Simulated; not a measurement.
BaAlSiH: elastic-constant calculation (part 1 of 2)

BaAlSiH (4 atoms in the cell), computed with DFT, PBEsol, plane waves, PAW, no spin polarisation.

The structure derives from a Materials Project entry. Figures and captions count atoms from 1; the log counts them from 0 in places.

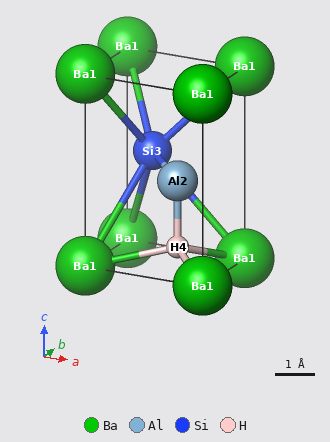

The input geometry (ball-and-stick view of the cell of the calculation, seen slightly off an axis; atoms are numbered from 1 in the order of the input). An atom can appear more than once, as a periodic image.

Input:
```yaml
crystal:
  lattice:
    - [4.29964250783, 0.0, 0.0]
    - [-2.14982125392, 3.72359963897, 0.0]
    - [0.0, 0.0, 5.07247591217]
  atoms:
    - { symbol: Ba, position: [0.0, 0.0, 0.004781728324] }
    - { symbol: Al, position: [0.666666666667, 0.333333333333, 0.469043176793] }
    - { symbol: Si, position: [0.333333333333, 0.666666666667, 0.544396334959] }
    - { symbol: H, position: [0.666666666667, 0.333333333333, 0.124679759924] }
kpoints:
  mp_grid: { grid: [6, 6, 4] }
scf:
  occupations: { method: fermi_dirac, width: 0.001 }
  initial_density: { chi_scale: 0.1 }
hamiltonian:
  xc: pbesol
  pseudopotentials: { kind: paw }
elastic:
  mode: clamped_ion
  stencil: two_point
  amplitude: 0.005
```

Command:
```bash
dft run input.yaml --threads 2 --pin off --max-ram 5120MiB --backend cpu --events-out ev --progress --plain --runs-dir out
```

The program's output:
```
Engine: dft, x86_64-unknown-linux-gnu
Pseudopotentials: kind: paw
Pseudopotential: Ba, paw, valence charge 10, recommended cutoff 420 eV (normal), Ba.paw
Pseudopotential: Al, paw, valence charge 3, recommended cutoff 420 eV (normal), Al.paw
Pseudopotential: Si, paw, valence charge 4, recommended cutoff 420 eV (normal), Si.paw
Pseudopotential: H, paw, valence charge 1, recommended cutoff 420 eV (normal), H.paw
Functional definition: PBEsol
  exchange = pbesol_x
  correlation = pbesol_c
Crystal: 4 atoms, lattice volume = 81.211 Å³
Basis set: ecut = 420 eV, 1583 PW (Γ)
Bands: 13, of which v1, the nominal top of the filled ones, is band 9 counted from 1 (8 counted from 0)
Symmetry: 6 space group operations
Space group: P3m1 (ITA 156), of the structure as read, at distance tolerance 4.3e-5 Å
k-points: 24 of 144 (time reversal used)
Non-local potential: Ba, projectors of the file, l = 0: 3, l = 1: 2, l = 2: 2, l = 3: 2
Non-local potential: Al, projectors of the file, l = 0: 2, l = 1: 2, l = 2: 1
Non-local potential: Si, projectors of the file, l = 0: 2, l = 1: 2, l = 2: 2
Non-local potential: H, projectors of the file, l = 0: 2, l = 1: 1
PAW form: soft (Blöchl's): semilocal exchange-correlation on the pseudo side does not see the compensation charge
PAW frozen core: Ba, regenerated for the run's functional, and the local potential with it (the file was generated under x = pbe(κ = 0.804, μ = 0.2195149727645171), c = pbe(β = 0.06672455060314922))
PAW frozen core: Al, regenerated for the run's functional, and the local potential with it (the file was generated under x = pbe(κ = 0.804, μ = 0.2195149727645171), c = pbe(β = 0.06672455060314922))
PAW frozen core: Si, regenerated for the run's functional, and the local potential with it (the file was generated under x = pbe(κ = 0.804, μ = 0.2195149727645171), c = pbe(β = 0.06672455060314922))
PAW one-centre angular grid: Ba, 194 points (default); XC on 64 Gauss nodes
PAW one-centre angular grid: Al, 110 points (default); XC on 64 Gauss nodes
PAW one-centre angular grid: Si, 110 points (default); XC on 64 Gauss nodes
PAW one-centre angular grid: H, 110 points (default); XC on 64 Gauss nodes
Initial density: superposition of atomic densities (chi_scale 0.1, normalization cell, long waves kept (reshape's long-wave potential 0.00 eV rms))
Initial wavefunctions: pseudopotential atomic-orbital guess
Functional: x = pbesol(κ = 0.804, μ = 0.12345679012345678), c = pbesol(β = 0.046)
SCF iter   1: F=—  HF=-7026.619253 eV  |F-HF|=—  |Δ(HF+E_count)|=         —  Δρ=3.50e-2  dr2=1.15e0  ethr=3.10e-3  ⟨swp⟩=7.7  Hψ=2331  notcnv=0
preconditioner: auto → Resta (q_TF=auto, 2.122 Å⁻¹)  ε∞=3.7  [insulator: Δε(μ)=0.848 eV  Ē_g=9.979 eV  σ=0.001 eV  W_gap=1.00  n_scr=20 (ndim 8)  ℏωp=16.5 eV  f_vac=0.000  D(μ)=0.00/eV (n_scr^D=0)  ε∞_Penn≈3.7]
SCF iter   2: F=—  HF=-7026.314949 eV  |F-HF|=—  |Δ(HF+E_count)|=   3.04e-1  Δρ=1.73e-2  dr2=2.94e-1  ethr=3.10e-3  ⟨swp⟩=2.0  Hψ=685  notcnv=0
SCF iter   3: F=—  HF=-7026.217602 eV  |F-HF|=—  |Δ(HF+E_count)|=   9.73e-2  Δρ=2.39e-3  dr2=3.73e-3  ethr=1.63e-3  ⟨swp⟩=2.4  Hψ=515  notcnv=0
SCF iter   4: F=—  HF=-7026.217697 eV  |F-HF|=—  |Δ(HF+E_count)|=   9.50e-5  Δρ=2.74e-4  dr2=7.72e-5  ethr=2.07e-5  ⟨swp⟩=2.5  Hψ=722  notcnv=0
SCF iter   5: F=—  HF=-7026.217707 eV  |F-HF|=—  |Δ(HF+E_count)|=   9.79e-6  Δρ=7.38e-5  dr2=6.97e-6  ethr=4.29e-7  ⟨swp⟩=2.6  Hψ=553  notcnv=0
SCF iter   6: F=—  HF=-7026.217705 eV  |F-HF|=—  |Δ(HF+E_count)|=   1.39e-6  Δρ=1.52e-5  dr2=2.42e-7  ethr=3.87e-8  ⟨swp⟩=2.2  Hψ=519  notcnv=0
SCF iter   7: F=—  HF=-7026.217708 eV  |F-HF|=—  |Δ(HF+E_count)|=   2.49e-6  Δρ=3.24e-6  dr2=1.08e-8  ethr=1.34e-9  ⟨swp⟩=2.3  Hψ=483  notcnv=0
SCF iter   8: F=—  HF=-7026.217708 eV  |F-HF|=—  |Δ(HF+E_count)|=  6.84e-10  Δρ=4.53e-7  dr2=2.49e-10  ethr=6.03e-11  ⟨swp⟩=2.4  Hψ=449  notcnv=0
SCF iter   9: F=—  HF=-7026.217708 eV  |F-HF|=—  |Δ(HF+E_count)|=  4.82e-11  Δρ=8.84e-8  dr2=1.04e-11  ethr=1.38e-12  ⟨swp⟩=2.8  Hψ=521  notcnv=0
SCF iter  10: F=—  HF=-7026.217708 eV  |F-HF|=—  |Δ(HF+E_count)|=  1.82e-12  Δρ=1.52e-8  dr2=3.33e-13  ethr=5.76e-14 (applied; sched 1.00e-12)  ⟨swp⟩=2.8  Hψ=512  notcnv=0
SCF iter  11: F=-7026.217708 eV  HF=-7026.217708 eV  |F-HF|=1.82e-12  |Δ(HF+E_count)|=  9.09e-13  Δρ=3.28e-9  dr2=1.51e-14  ethr=1.00e-12  ⟨swp⟩=4.2  Hψ=1060  notcnv=0
SCF 1 converged in 11 iterations: F = -7026.217708 eV  dr2 = 1.51e-14
  greatest PAW one-centre occupation: 0.955 electrons in one spin orbital (limit 2), on the Ba atom at site 0 (counted from 0), in its partial waves of l = 0
Crystal: 4 atoms, lattice volume = 80.805 Å³
Symmetry: 2 space group operations
k-points: 47 of 144 (time reversal used)
Initial density: handed on by an earlier stage of this run
Initial wavefunctions: those handed on with the density
iter 1 solved again at ethr=6.64e-7 eV; its pass at ethr=3.10e-3 eV (dr2=1.19e-4 eV) is discarded
SCF iter   1: F=—  HF=-7026.216800 eV  |F-HF|=—  |Δ(HF+E_count)|=         —  Δρ=3.64e-4  dr2=1.46e-4  ethr=6.64e-7  ⟨swp⟩=3.0  Hψ=5104  notcnv=0
preconditioner: auto → Resta (q_TF=auto, 2.124 Å⁻¹)  ε∞=3.8  [insulator: Δε(μ)=0.709 eV  Ē_g=9.857 eV  σ=0.001 eV  W_gap=1.00  n_scr=20 (ndim 8)  ℏωp=16.5 eV  f_vac=0.000  D(μ)=0.00/eV (n_scr^D=0)  ε∞_Penn≈3.8]
SCF iter   2: F=—  HF=-7026.216759 eV  |F-HF|=—  |Δ(HF+E_count)|=   4.05e-5  Δρ=1.80e-4  dr2=3.64e-5  ethr=6.64e-7  ⟨swp⟩=2.8  Hψ=996  notcnv=0
SCF iter   3: F=—  HF=-7026.216747 eV  |F-HF|=—  |Δ(HF+E_count)|=   1.20e-5  Δρ=2.32e-5  dr2=4.81e-7  ethr=2.02e-7  ⟨swp⟩=2.4  Hψ=1027  notcnv=0
SCF iter   4: F=—  HF=-7026.216747 eV  |F-HF|=—  |Δ(HF+E_count)|=   1.87e-7  Δρ=4.21e-6  dr2=1.53e-8  ethr=2.67e-9  ⟨swp⟩=2.7  Hψ=1044  notcnv=0
SCF iter   5: F=—  HF=-7026.216747 eV  |F-HF|=—  |Δ(HF+E_count)|=   4.23e-9  Δρ=7.58e-7  dr2=6.87e-10  ethr=8.49e-11  ⟨swp⟩=2.9  Hψ=985  notcnv=0
SCF iter   6: F=—  HF=-7026.216747 eV  |F-HF|=—  |Δ(HF+E_count)|=  1.82e-10  Δρ=1.62e-7  dr2=2.36e-11  ethr=3.82e-12  ⟨swp⟩=2.9  Hψ=977  notcnv=0
SCF iter   7: F=—  HF=-7026.216747 eV  |F-HF|=—  |Δ(HF+E_count)|=    0.00e0  Δρ=3.00e-8  dr2=1.29e-12  ethr=1.31e-13 (applied; sched 1.00e-12)  ⟨swp⟩=2.1  Hψ=837  notcnv=0
SCF iter   8: F=-7026.216747 eV  HF=-7026.216747 eV  |F-HF|=0.00e0  |Δ(HF+E_count)|=  9.09e-13  Δρ=5.39e-9  dr2=3.77e-14  ethr=1.00e-12  ⟨swp⟩=4.9  Hψ=2219  notcnv=0
SCF 2 converged in 8 iterations: F = -7026.216747 eV  dr2 = 3.77e-14
Crystal: 4 atoms, lattice volume = 81.617 Å³
Basis set: ecut = 420 eV, 1587 PW (Γ)
iter 1 solved again at ethr=4.39e-10 eV; its pass at ethr=3.10e-3 eV (dr2=7.91e-8 eV) is discarded
SCF iter   1: F=—  HF=-7026.216843 eV  |F-HF|=—  |Δ(HF+E_count)|=         —  Δρ=3.47e-5  dr2=8.33e-8  ethr=4.39e-10  ⟨swp⟩=3.1  Hψ=5061  notcnv=0
preconditioner: auto → Resta (q_TF=auto, 2.121 Å⁻¹)  ε∞=3.8  [insulator: Δε(μ)=0.682 eV  Ē_g=9.839 eV  σ=0.001 eV  W_gap=1.00  n_scr=20 (ndim 8)  ℏωp=16.4 eV  f_vac=0.000  D(μ)=0.00/eV (n_scr^D=0)  ε∞_Penn≈3.8]
SCF iter   2: F=—  HF=-7026.216844 eV  |F-HF|=—  |Δ(HF+E_count)|=   1.09e-6  Δρ=1.75e-5  dr2=2.00e-8  ethr=4.39e-10  ⟨swp⟩=1.7  Hψ=751  notcnv=0
SCF iter   3: F=—  HF=-7026.216844 eV  |F-HF|=—  |Δ(HF+E_count)|=   3.73e-7  Δρ=7.20e-7  dr2=2.34e-10  ethr=1.11e-10  ⟨swp⟩=2.1  Hψ=803  notcnv=0
SCF iter   4: F=—  HF=-7026.216844 eV  |F-HF|=—  |Δ(HF+E_count)|=  3.63e-10  Δρ=1.40e-7  dr2=9.48e-12  ethr=1.30e-12  ⟨swp⟩=2.8  Hψ=1035  notcnv=0
SCF iter   5: F=—  HF=-7026.216844 eV  |F-HF|=—  |Δ(HF+E_count)|=  1.46e-11  Δρ=1.74e-8  dr2=2.54e-13  ethr=5.27e-14 (applied; sched 1.00e-12)  ⟨swp⟩=2.8  Hψ=991  notcnv=0
SCF iter   6: F=-7026.216844 eV  HF=-7026.216844 eV  |F-HF|=0.00e0  |Δ(HF+E_count)|=    0.00e0  Δρ=3.47e-9  dr2=1.12e-14  ethr=1.00e-12  ⟨swp⟩=4.0  Hψ=2069  notcnv=0
SCF 3 converged in 6 iterations: F = -7026.216844 eV  dr2 = 1.12e-14
Basis set: ecut = 420 eV, 1571 PW (Γ)
iter 1 solved again at ethr=5.38e-7 eV; its pass at ethr=3.10e-3 eV (dr2=9.68e-5 eV) is discarded
SCF iter   1: F=—  HF=-7026.217408 eV  |F-HF|=—  |Δ(HF+E_count)|=         —  Δρ=3.23e-4  dr2=1.10e-4  ethr=5.38e-7  ⟨swp⟩=3.0  Hψ=2581  notcnv=0
preconditioner: auto → Resta (q_TF=auto, 2.124 Å⁻¹)  ε∞=3.8  [insulator: Δε(μ)=0.701 eV  Ē_g=9.858 eV  σ=0.001 eV  W_gap=1.00  n_scr=20 (ndim 8)  ℏωp=16.5 eV  f_vac=0.000  D(μ)=0.00/eV (n_scr^D=0)  ε∞_Penn≈3.8]
SCF iter   2: F=—  HF=-7026.217381 eV  |F-HF|=—  |Δ(HF+E_count)|=   2.63e-5  Δρ=1.61e-4  dr2=2.66e-5  ethr=5.38e-7  ⟨swp⟩=2.8  Hψ=487  notcnv=0
SCF iter   3: F=—  HF=-7026.217374 eV  |F-HF|=—  |Δ(HF+E_count)|=   7.36e-6  Δρ=2.09e-5  dr2=4.07e-7  ethr=1.48e-7  ⟨swp⟩=2.6  Hψ=526  notcnv=0
SCF iter   4: F=—  HF=-7026.217376 eV  |F-HF|=—  |Δ(HF+E_count)|=   1.72e-6  Δρ=3.89e-6  dr2=1.63e-8  ethr=2.26e-9  ⟨swp⟩=2.7  Hψ=485  notcnv=0
SCF iter   5: F=—  HF=-7026.217376 eV  |F-HF|=—  |Δ(HF+E_count)|=   2.04e-9  Δρ=7.20e-7  dr2=5.99e-10  ethr=9.08e-11  ⟨swp⟩=2.8  Hψ=511  notcnv=0
SCF iter   6: F=—  HF=-7026.217376 eV  |F-HF|=—  |Δ(HF+E_count)|=  1.09e-10  Δρ=1.22e-7  dr2=1.56e-11  ethr=3.33e-12  ⟨swp⟩=2.2  Hψ=504  notcnv=0
SCF iter   7: F=—  HF=-7026.217376 eV  |F-HF|=—  |Δ(HF+E_count)|=  1.82e-12  Δρ=1.66e-8  dr2=2.75e-13  ethr=8.68e-14 (applied; sched 1.00e-12)  ⟨swp⟩=2.4  Hψ=432  notcnv=0
SCF iter   8: F=-7026.217376 eV  HF=-7026.217376 eV  |F-HF|=9.09e-13  |Δ(HF+E_count)|=    0.00e0  Δρ=2.70e-9  dr2=6.10e-15  ethr=1.00e-12  ⟨swp⟩=4.1  Hψ=1056  notcnv=0
SCF 4 converged in 8 iterations: F = -7026.217376 eV  dr2 = 6.10e-15
iter 1 solved again at ethr=4.27e-10 eV; its pass at ethr=3.10e-3 eV (dr2=7.69e-8 eV) is discarded
```

Run time: the run behind this (4 atoms in its input) took 15 s (wall time) on 2 threads of Intel Xeon Platinum 8259CL (Skylake/Cascade Lake), with a peak memory of 0.44 GiB. The host was shared, and the program was a development build.
